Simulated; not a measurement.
Geometry relaxation, with input and output: HfSi7O16 (part 1 of 3)

The run: geometry relaxation of HfSi7O16 (defect cell, 24 atoms in the cell). Method and program: DFT, PBE, plane-wave PAW, default files, scalar-relativistic, no spin polarisation.

The structure derives from a Materials Project entry. It belongs to a series of runs on one base structure; here: Hf on a Si site, charge +0, ions relaxed. Figures and captions count atoms from 1; the log counts them from 0 in places.

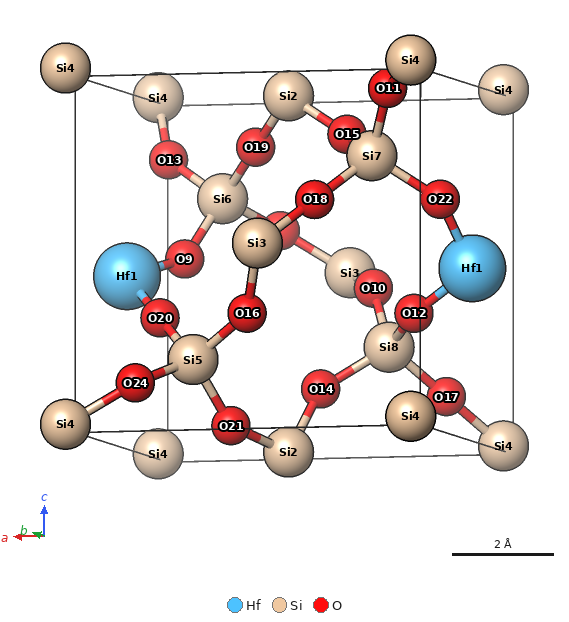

The structure as given in the input (ball-and-stick view of the cell of the calculation, seen at an oblique angle; atoms are numbered from 1 in the order of the input). Near neighbours in the crystal (not all of them lie inside the picture): Hf has 4 O at 1.60 to 1.61 Å; Si has 4 O at 1.60 to 1.61 Å; O has 1 Hf at 1.60 to 1.61 Å and 1 Si at 1.60 to 1.61 Å; O has 2 Si at 1.60 to 1.61 Å.

### Input file
```yaml
crystal:
  lattice:
    - [7.08175196, 0.0, 0.0]
    - [0.0, 7.08175196, 0.0]
    - [0.0, 0.0, 7.08175196]
  atoms:
    - { symbol: Hf, position: [0.97797639, 0.52202361, 0.47797639] }
    - { symbol: Si, position: [0.52202361, 0.47797639, 0.97797639] }
    - { symbol: Si, position: [0.47797639, 0.97797639, 0.52202361] }
    - { symbol: Si, position: [0.02202361, 0.02202361, 0.02202361] }
    - { symbol: Si, position: [0.71675728, 0.78324272, 0.21675728] }
    - { symbol: Si, position: [0.78324272, 0.21675728, 0.71675728] }
    - { symbol: Si, position: [0.21675728, 0.71675728, 0.78324272] }
    - { symbol: Si, position: [0.28324272, 0.28324272, 0.28324272] }
    - { symbol: O, position: [0.86084092, 0.33645755, 0.53935925] }
    - { symbol: O, position: [0.36084092, 0.16354245, 0.46064075] }
    - { symbol: O, position: [0.13915908, 0.83645755, 0.96064075] }
    - { symbol: O, position: [0.16354245, 0.46064075, 0.36084092] }
    - { symbol: O, position: [0.96064075, 0.13915908, 0.83645755] }
    - { symbol: O, position: [0.46064075, 0.36084092, 0.16354245] }
    - { symbol: O, position: [0.33645755, 0.53935925, 0.86084092] }
    - { symbol: O, position: [0.53935925, 0.86084092, 0.33645755] }
    - { symbol: O, position: [0.15244277, 0.15244277, 0.15244277] }
    - { symbol: O, position: [0.34755723, 0.84755723, 0.65244277] }
    - { symbol: O, position: [0.65244277, 0.34755723, 0.84755723] }
    - { symbol: O, position: [0.84755723, 0.65244277, 0.34755723] }
    - { symbol: O, position: [0.63915908, 0.66354245, 0.03935925] }
    - { symbol: O, position: [0.03935925, 0.63915908, 0.66354245] }
    - { symbol: O, position: [0.66354245, 0.03935925, 0.63915908] }
    - { symbol: O, position: [0.83645755, 0.96064075, 0.13915908] }
kpoints:
  mp_grid: { grid: [3, 3, 3] }
scf:
  occupations: { method: fermi_dirac, width: 0.01 }
hamiltonian:
  xc: pbe
  pseudopotentials: { kind: paw }
output:
  forces: true
  stress: true
  populations: true
  efg:
    quadrupole_moments_barn: { Hf: 3.365, O: -0.02558 }
    contact_densities: true
relax:
  f_tol: 0.03
  max_steps: 40
```

Run on 1 thread of Arm Neoverse V1, 24 GiB of memory available, shared host.

Launched with:
```bash
dft run input.yaml --threads 1 --pin off --max-ram 2560MiB --backend cpu --events-out ev --progress --plain --runs-dir out
```

### Output
```
Warning: output.stress: scf.convergence.dr2_threshold = 1e-7 eV (the SCF's general default) is looser than the 2.4e-9 eV advised for a printed stress (1e-10 eV for each atom of the cell: 24). What an SCF threshold leaves in a stress goes as its square root, and in the free energy as the threshold itself, and one threshold admits the most on a small cell: of the crystals measured, under no hybrid functional and no lock of the moments, on runs that ended without the residual-converged pass, on stresses that held no estimate of that error, the worst erred by over 100 MPa in a component at 1e-7 eV an atom and by under 5 at 1e-10. Every solve of this run answers to scf.convergence.dr2_threshold, and the tensor of one is reported: a single SCF on the reported geometry and on this run's grids (its basis.xc_grid and basis.ecutrho_ratio typed), with scf.convergence.dr2_threshold at 2.4e-9 eV or tighter, prints it and tightens no other solve. Else set scf.convergence.dr2_threshold to 2.4e-9 eV or tighter. The threshold is an SCF's pass mark: one that does not reach it within its budget of iterations ends unconverged, or closes short of it on a stop that the run arms, and scf.convergence.dr2_threshold's page says what that costs each kind of run
Hf: output.efg is read without spin–orbit coupling, which moves field gradients at and beside such atoms by some per cent and up to a factor of two; PAW files take it under magnetization.noncollinear and magnetization.spin_orbit
Engine: dft, aarch64-unknown-linux-gnu
Pseudopotentials: kind: paw
Pseudopotential: Hf, paw, valence charge 26, recommended cutoff 420 eV (normal), Hf.paw
Pseudopotential: Si, paw, valence charge 4, recommended cutoff 420 eV (normal), Si.paw
Pseudopotential: O, paw, valence charge 6, recommended cutoff 420 eV (normal), O.paw
Functional definition: PBE
  parameter kappa = 0.804
  parameter beta = 0.06672455060314922
  exchange = pbe_x(kappa = kappa, mu = beta*pi^2/3)
  correlation = pbe_c(beta = beta)
Crystal: 24 atoms, lattice volume = 355.158 Å³
Basis set: ecut = 420 eV, 6979 PW (Γ), exchange–correlation on 96×96×96 points (8 copies of the dense FFT grid, shifted against one another)
Bands: 99, of which v1, the nominal top of the filled ones, is band 75 counted from 1 (74 counted from 0)
Symmetry: 3 space group operations
Space group: R3 (ITA 146), of the structure as read, at distance tolerance 7.1e-5 Å
k-points: 6 of 27 (time reversal used)
Non-local potential: Hf, projectors of the file, l = 0: 3, l = 1: 2, l = 2: 2, l = 3: 3
Non-local potential: Si, projectors of the file, l = 0: 2, l = 1: 2, l = 2: 2
Non-local potential: O, projectors of the file, l = 0: 2, l = 1: 2, l = 2: 1
PAW form: soft (Blöchl's): semilocal exchange-correlation on the pseudo side does not see the compensation charge
PAW one-centre angular grid: Hf, 590 points (default); XC on 64 Gauss nodes
PAW one-centre angular grid: Si, 110 points (default); XC on 64 Gauss nodes
PAW one-centre angular grid: O, 110 points (default); XC on 64 Gauss nodes
Initial density: superposition of atomic densities (neutral atoms: chi_scale 0, normalization atom), corrected by the library's trained network
Initial wavefunctions: pseudopotential atomic-orbital guess
Functional: x = pbe(κ = 0.804, μ = 0.2195149727645171), c = pbe(β = 0.06672455060314922)
SCF iter   1: F=—  HF=-29268.191649 eV  |F-HF|=—  |Δ(HF+E_count)|=         —  Δρ=5.28e-3  dr2=1.38e-1  ethr=1.77e-3  ⟨swp⟩=6.8  Hψ=2998  notcnv=0  defer=68
preconditioner: auto → Resta (q_TF=auto, 2.363 Å⁻¹)  ε∞=3.1  [insulator: Δε(μ)=5.667 eV  Ē_g=16.352 eV  σ=0.010 eV  W_gap=1.00  n_scr=80 (ndim 8)  ℏωp=23.5 eV  f_vac=0.270  D(μ)=0.00/eV (n_scr^D=0)  ε∞_Penn≈3.1]
SCF iter   2: F=—  HF=-29268.196379 eV  |F-HF|=—  |Δ(HF+E_count)|=   4.73e-3  Δρ=2.47e-3  dr2=2.89e-2  ethr=9.19e-5  ⟨swp⟩=3.0  Hψ=961  notcnv=0  defer=109
SCF iter   3: F=—  HF=-29268.210490 eV  |F-HF|=—  |Δ(HF+E_count)|=   1.41e-2  Δρ=1.12e-3  dr2=5.72e-3  ethr=1.93e-5  ⟨swp⟩=3.5  Hψ=1008  notcnv=0  defer=109
SCF iter   4: F=—  HF=-29268.212142 eV  |F-HF|=—  |Δ(HF+E_count)|=   1.65e-3  Δρ=3.61e-4  dr2=7.24e-4  ethr=3.81e-6  ⟨swp⟩=2.7  Hψ=1045  notcnv=0  defer=109
SCF iter   5: F=—  HF=-29268.212249 eV  |F-HF|=—  |Δ(HF+E_count)|=   1.07e-4  Δρ=2.81e-4  dr2=2.60e-4  ethr=4.83e-7  ⟨swp⟩=2.0  Hψ=970  notcnv=0  defer=109
SCF iter   6: F=-29268.212201 eV  HF=-29268.212183 eV  |F-HF|=1.79e-5  |Δ(HF+E_count)|=   6.62e-5  Δρ=6.70e-5  dr2=1.72e-5  ethr=1.50e-8  ⟨swp⟩=4.0  Hψ=2363  notcnv=0
SCF 1 converged in 6 iterations: F = -29268.212201 eV  dr2 = 1.72e-5
  greatest PAW one-centre occupation: 0.998 electrons in one spin orbital (limit 2), on the Hf atom at site 0 (counted from 0), in its partial waves of l = 0
relax step   1: F+E_penalty+E_count = -29268.21220060 eV  Δ(F+E_penalty+E_count) = +0.000e0 eV  max|allowed force component| = 1.606e1 eV/Å  Δτ_max = 0.0000 Å  (6 SCF iters, dr2 threshold 2.25e-5 eV, accepted)
Initial density: handed on by an earlier stage of this run
Initial wavefunctions: those handed on with the density
iter 1 solved again at ethr=1.45e-3 eV; its pass at ethr=3.10e-3 eV (dr2=2.17e0 eV) is discarded
SCF iter   1: F=—  HF=-29277.554416 eV  |F-HF|=—  |Δ(HF+E_count)|=         —  Δρ=2.28e-2  dr2=2.20e0  ethr=1.45e-3  ⟨swp⟩=1.0  Hψ=2421  notcnv=0  defer=88
preconditioner: auto → Resta (q_TF=auto, 2.363 Å⁻¹)  ε∞=3.0  [insulator: Δε(μ)=5.647 eV  Ē_g=17.019 eV  σ=0.010 eV  W_gap=1.00  n_scr=80 (ndim 8)  ℏωp=24.0 eV  f_vac=0.261  D(μ)=0.00/eV (n_scr^D=0)  ε∞_Penn≈3.0]
SCF iter   2: F=—  HF=-29277.003386 eV  |F-HF|=—  |Δ(HF+E_count)|=   5.51e-1  Δρ=1.05e-2  dr2=3.27e-1  ethr=1.45e-3  ⟨swp⟩=3.7  Hψ=1303  notcnv=0  defer=93
SCF iter   3: F=—  HF=-29276.940686 eV  |F-HF|=—  |Δ(HF+E_count)|=   6.27e-2  Δρ=3.90e-3  dr2=3.95e-2  ethr=2.18e-4  ⟨swp⟩=4.3  Hψ=1254  notcnv=0  defer=96
SCF iter   4: F=—  HF=-29276.915934 eV  |F-HF|=—  |Δ(HF+E_count)|=   2.48e-2  Δρ=1.26e-3  dr2=4.58e-3  ethr=2.63e-5  ⟨swp⟩=3.8  Hψ=1140  notcnv=0  defer=96
SCF iter   5: F=—  HF=-29276.916599 eV  |F-HF|=—  |Δ(HF+E_count)|=   6.65e-4  Δρ=4.22e-4  dr2=6.68e-4  ethr=3.06e-6  ⟨swp⟩=3.0  Hψ=1074  notcnv=0  defer=100
SCF iter   6: F=—  HF=-29276.916526 eV  |F-HF|=—  |Δ(HF+E_count)|=   7.28e-5  Δρ=1.47e-4  dr2=9.74e-5  ethr=6.67e-8  ⟨swp⟩=3.0  Hψ=2349  notcnv=0
SCF iter   7: F=-29276.916535 eV  HF=-29276.916541 eV  |F-HF|=5.96e-6  |Δ(HF+E_count)|=   1.50e-5  Δρ=6.78e-5  dr2=1.77e-5  ethr=6.50e-8  ⟨swp⟩=5.0  Hψ=1865  notcnv=0
SCF 2 converged in 7 iterations: F = -29276.916535 eV  dr2 = 1.77e-5
  greatest PAW one-centre occupation: 0.999 electrons in one spin orbital (limit 2), on the Hf atom at site 0 (counted from 0), in its partial waves of l = 0
relax step   2: F+E_penalty+E_count = -29276.91653542 eV  Δ(F+E_penalty+E_count) = -8.704e0 eV  max|allowed force component| = 3.508e0 eV/Å  Δτ_max = 0.1969 Å  (7 SCF iters, dr2 threshold 1.00e-4 eV, accepted)
iter 1 solved again at ethr=3.38e-4 eV; its pass at ethr=3.10e-3 eV (dr2=5.07e-1 eV) is discarded
SCF iter   1: F=—  HF=-29278.318804 eV  |F-HF|=—  |Δ(HF+E_count)|=         —  Δρ=1.22e-2  dr2=5.09e-1  ethr=3.38e-4  ⟨swp⟩=1.0  Hψ=2425  notcnv=0  defer=98
preconditioner: auto → Resta (q_TF=auto, 2.363 Å⁻¹)  ε∞=3.0  [insulator: Δε(μ)=5.537 eV  Ē_g=16.920 eV  σ=0.010 eV  W_gap=1.00  n_scr=80 (ndim 8)  ℏωp=24.0 eV  f_vac=0.249  D(μ)=0.00/eV (n_scr^D=0)  ε∞_Penn≈3.0]
SCF iter   2: F=—  HF=-29278.200248 eV  |F-HF|=—  |Δ(HF+E_count)|=   1.19e-1  Δρ=6.12e-3  dr2=9.85e-2  ethr=3.38e-4  ⟨swp⟩=3.2  Hψ=797  notcnv=0  defer=98
SCF iter   3: F=—  HF=-29278.185970 eV  |F-HF|=—  |Δ(HF+E_count)|=   1.43e-2  Δρ=2.00e-3  dr2=1.08e-2  ethr=6.57e-5  ⟨swp⟩=3.2  Hψ=1226  notcnv=0  defer=99
SCF iter   4: F=—  HF=-29278.179780 eV  |F-HF|=—  |Δ(HF+E_count)|=   6.19e-3  Δρ=7.12e-4  dr2=1.45e-3  ethr=7.19e-6  ⟨swp⟩=3.0  Hψ=1043  notcnv=0  defer=99
SCF iter   5: F=—  HF=-29278.180090 eV  |F-HF|=—  |Δ(HF+E_count)|=   3.10e-4  Δρ=2.05e-4  dr2=1.42e-4  ethr=9.67e-7  ⟨swp⟩=2.0  Hψ=870  notcnv=0  defer=99
SCF iter   6: F=-29278.180090 eV  HF=-29278.180090 eV  |F-HF|=2.56e-7  |Δ(HF+E_count)|=   3.52e-7  Δρ=8.38e-5  dr2=2.45e-5  ethr=6.67e-8  ⟨swp⟩=2.7  Hψ=1973  notcnv=0
SCF 3 converged in 6 iterations: F = -29278.180090 eV  dr2 = 2.45e-5
relax step   3: F+E_penalty+E_count = -29278.18009014 eV  Δ(F+E_penalty+E_count) = -1.264e0 eV  max|allowed force component| = 8.218e-1 eV/Å  Δτ_max = 0.1176 Å  (6 SCF iters, dr2 threshold 1.00e-4 eV, accepted)
iter 1 solved again at ethr=5.22e-4 eV; its pass at ethr=3.10e-3 eV (dr2=7.83e-1 eV) is discarded
SCF iter   1: F=—  HF=-29278.862038 eV  |F-HF|=—  |Δ(HF+E_count)|=         —  Δρ=1.78e-2  dr2=7.86e-1  ethr=5.22e-4  ⟨swp⟩=1.0  Hψ=2446  notcnv=0  defer=93
preconditioner: auto → Resta (q_TF=auto, 2.363 Å⁻¹)  ε∞=3.2  [insulator: Δε(μ)=5.303 eV  Ē_g=15.734 eV  σ=0.010 eV  W_gap=1.00  n_scr=80 (ndim 8)  ℏωp=23.5 eV  f_vac=0.226  D(μ)=0.00/eV (n_scr^D=0)  ε∞_Penn≈3.2]
SCF iter   2: F=—  HF=-29278.670908 eV  |F-HF|=—  |Δ(HF+E_count)|=   1.91e-1  Δρ=8.59e-3  dr2=1.85e-1  ethr=5.22e-4  ⟨swp⟩=2.3  Hψ=766  notcnv=0  defer=93
SCF iter   3: F=—  HF=-29278.635731 eV  |F-HF|=—  |Δ(HF+E_count)|=   3.52e-2  Δρ=3.55e-3  dr2=3.36e-2  ethr=1.23e-4  ⟨swp⟩=2.8  Hψ=1041  notcnv=0  defer=95
SCF iter   4: F=—  HF=-29278.630063 eV  |F-HF|=—  |Δ(HF+E_count)|=   5.67e-3  Δρ=8.05e-4  dr2=1.63e-3  ethr=2.24e-5  ⟨swp⟩=3.0  Hψ=988  notcnv=0  defer=95
SCF iter   5: F=—  HF=-29278.630478 eV  |F-HF|=—  |Δ(HF+E_count)|=   4.15e-4  Δρ=3.54e-4  dr2=3.40e-4  ethr=1.09e-6  ⟨swp⟩=2.0  Hψ=902  notcnv=0  defer=95
SCF iter   6: F=-29278.630532 eV  HF=-29278.630509 eV  |F-HF|=2.30e-5  |Δ(HF+E_count)|=   3.10e-5  Δρ=9.65e-5  dr2=3.45e-5  ethr=2.81e-8  ⟨swp⟩=3.0  Hψ=2344  notcnv=0
SCF 4 converged in 6 iterations: F = -29278.630532 eV  dr2 = 3.45e-5
relax step   4: F+E_penalty+E_count = -29278.63053191 eV  Δ(F+E_penalty+E_count) = -4.504e-1 eV  max|allowed force component| = 4.270e-1 eV/Å  Δτ_max = 0.2000 Å  (6 SCF iters, dr2 threshold 4.22e-5 eV, accepted)
iter 1 solved again at ethr=6.17e-4 eV; its pass at ethr=3.10e-3 eV (dr2=9.25e-1 eV) is discarded
SCF iter   1: F=—  HF=-29279.011116 eV  |F-HF|=—  |Δ(HF+E_count)|=         —  Δρ=1.92e-2  dr2=9.31e-1  ethr=6.17e-4  ⟨swp⟩=1.0  Hψ=2477  notcnv=0  defer=96
preconditioner: auto → Resta (q_TF=auto, 2.363 Å⁻¹)  ε∞=3.2  [insulator: Δε(μ)=5.453 eV  Ē_g=15.879 eV  σ=0.010 eV  W_gap=1.00  n_scr=80 (ndim 8)  ℏωp=23.5 eV  f_vac=0.226  D(μ)=0.00/eV (n_scr^D=0)  ε∞_Penn≈3.2]
SCF iter   2: F=—  HF=-29278.783580 eV  |F-HF|=—  |Δ(HF+E_count)|=   2.28e-1  Δρ=9.16e-3  dr2=1.82e-1  ethr=6.17e-4  ⟨swp⟩=3.0  Hψ=1019  notcnv=0  defer=96
SCF iter   3: F=—  HF=-29278.753444 eV  |F-HF|=—  |Δ(HF+E_count)|=   3.01e-2  Δρ=3.02e-3  dr2=2.38e-2  ethr=1.22e-4  ⟨swp⟩=3.0  Hψ=1212  notcnv=0  defer=100
SCF iter   4: F=—  HF=-29278.750976 eV  |F-HF|=—  |Δ(HF+E_count)|=   2.47e-3  Δρ=1.17e-3  dr2=3.66e-3  ethr=1.58e-5  ⟨swp⟩=3.0  Hψ=927  notcnv=0  defer=100
SCF iter   5: F=—  HF=-29278.751038 eV  |F-HF|=—  |Δ(HF+E_count)|=   6.16e-5  Δρ=2.92e-4  dr2=2.97e-4  ethr=2.44e-6  ⟨swp⟩=2.0  Hψ=892  notcnv=0  defer=100
SCF iter   6: F=—  HF=-29278.751154 eV  |F-HF|=—  |Δ(HF+E_count)|=   1.16e-4  Δρ=1.46e-4  dr2=7.76e-5  ethr=1.98e-7  ⟨swp⟩=2.0  Hψ=837  notcnv=0  defer=100
SCF iter   7: F=-29278.751188 eV  HF=-29278.751188 eV  |F-HF|=4.38e-7  |Δ(HF+E_count)|=   3.41e-5  Δρ=5.32e-5  dr2=9.86e-6  ethr=7.60e-9  ⟨swp⟩=3.0  Hψ=2257  notcnv=0
SCF 5 converged in 7 iterations: F = -29278.751188 eV  dr2 = 9.86e-6
relax step   5: F+E_penalty+E_count = -29278.75118766 eV  Δ(F+E_penalty+E_count) = -1.207e-1 eV  max|allowed force component| = 4.123e-1 eV/Å  Δτ_max = 0.1687 Å  (7 SCF iters, dr2 threshold 1.14e-5 eV, accepted)
SCF iter   1: F=—  HF=-29278.774150 eV  |F-HF|=—  |Δ(HF+E_count)|=         —  Δρ=3.18e-3  dr2=2.57e-2  ethr=1.32e-4  ⟨swp⟩=3.0  Hψ=1246  notcnv=0  defer=100
preconditioner: auto → Resta (q_TF=auto, 2.363 Å⁻¹)  ε∞=3.2  [insulator: Δε(μ)=5.498 eV  Ē_g=15.872 eV  σ=0.010 eV  W_gap=1.00  n_scr=80 (ndim 8)  ℏωp=23.5 eV  f_vac=0.227  D(μ)=0.00/eV (n_scr^D=0)  ε∞_Penn≈3.2]
SCF iter   2: F=—  HF=-29278.767618 eV  |F-HF|=—  |Δ(HF+E_count)|=   6.53e-3  Δρ=1.39e-3  dr2=4.89e-3  ethr=1.71e-5  ⟨swp⟩=3.0  Hψ=1212  notcnv=0  defer=100
SCF iter   3: F=—  HF=-29278.766487 eV  |F-HF|=—  |Δ(HF+E_count)|=   1.13e-3  Δρ=6.02e-4  dr2=9.46e-4  ethr=3.26e-6  ⟨swp⟩=2.2  Hψ=985  notcnv=0  defer=100
SCF iter   4: F=—  HF=-29278.766316 eV  |F-HF|=—  |Δ(HF+E_count)|=   1.70e-4  Δρ=1.68e-4  dr2=1.06e-4  ethr=6.31e-7  ⟨swp⟩=2.0  Hψ=889  notcnv=0  defer=100
SCF iter   5: F=-29278.766311 eV  HF=-29278.766312 eV  |F-HF|=1.28e-6  |Δ(HF+E_count)|=   4.14e-6  Δρ=4.63e-5  dr2=1.11e-5  ethr=3.06e-8  ⟨swp⟩=2.8  Hψ=1915  notcnv=0
SCF 6 converged in 5 iterations: F = -29278.766311 eV  dr2 = 1.11e-5
relax step   6: F+E_penalty+E_count = -29278.76631108 eV  Δ(F+E_penalty+E_count) = -1.512e-2 eV  max|allowed force component| = 6.734e-2 eV/Å  Δτ_max = 0.0245 Å  (5 SCF iters, dr2 threshold 4.59e-5 eV, accepted)
SCF iter   1: F=—  HF=-29278.767411 eV  |F-HF|=—  |Δ(HF+E_count)|=         —  Δρ=9.38e-4  dr2=2.66e-3  ethr=3.17e-5  ⟨swp⟩=3.0  Hψ=1291  notcnv=0  defer=100
preconditioner: auto → Resta (q_TF=auto, 2.363 Å⁻¹)  ε∞=3.2  [insulator: Δε(μ)=5.505 eV  Ē_g=15.871 eV  σ=0.010 eV  W_gap=1.00  n_scr=80 (ndim 8)  ℏωp=23.5 eV  f_vac=0.227  D(μ)=0.00/eV (n_scr^D=0)  ε∞_Penn≈3.2]
SCF iter   2: F=—  HF=-29278.766798 eV  |F-HF|=—  |Δ(HF+E_count)|=   6.14e-4  Δρ=4.89e-4  dr2=6.96e-4  ethr=1.77e-6  ⟨swp⟩=2.0  Hψ=799  notcnv=0  defer=100
SCF iter   3: F=—  HF=-29278.766623 eV  |F-HF|=—  |Δ(HF+E_count)|=   1.74e-4  Δρ=1.15e-4  dr2=3.49e-5  ethr=4.64e-7  ⟨swp⟩=2.3  Hψ=822  notcnv=0  defer=100
SCF iter   4: F=—  HF=-29278.766908 eV  |F-HF|=—  |Δ(HF+E_count)|=   2.85e-4  Δρ=4.63e-5  dr2=6.45e-6  ethr=2.33e-8  ⟨swp⟩=2.0  Hψ=944  notcnv=0  defer=100
SCF iter   5: F=—  HF=-29278.766907 eV  |F-HF|=—  |Δ(HF+E_count)|=   1.41e-6  Δρ=1.50e-5  dr2=8.96e-7  ethr=4.30e-9  ⟨swp⟩=2.0  Hψ=944  notcnv=0  defer=100
SCF iter   6: F=—  HF=-29278.766907 eV  |F-HF|=—  |Δ(HF+E_count)|=   2.98e-7  Δρ=8.10e-6  dr2=2.30e-7  ethr=5.97e-10  ⟨swp⟩=2.0  Hψ=848  notcnv=0  defer=100
SCF iter   7: F=-29278.766907 eV  HF=-29278.766907 eV  |F-HF|=1.79e-8  |Δ(HF+E_count)|=   5.41e-9  Δρ=2.42e-6  dr2=2.29e-8  ethr=6.67e-11  ⟨swp⟩=4.0  Hψ=1867  notcnv=0
SCF 7 converged in 7 iterations: F = -29278.766907 eV  dr2 = 2.29e-8
relax step   7: F+E_penalty+E_count = -29278.76690706 eV  Δ(F+E_penalty+E_count) = -5.960e-4 eV  max|allowed force component| = 2.389e-2 eV/Å  Δτ_max = 0.0116 Å  (7 SCF iters, accepted)
```

Time and hardware: the run behind this (24 atoms in its input) took 2.7 min on one thread of Arm Neoverse V1. The machine was shared, so the time is rough. The program was a development build.
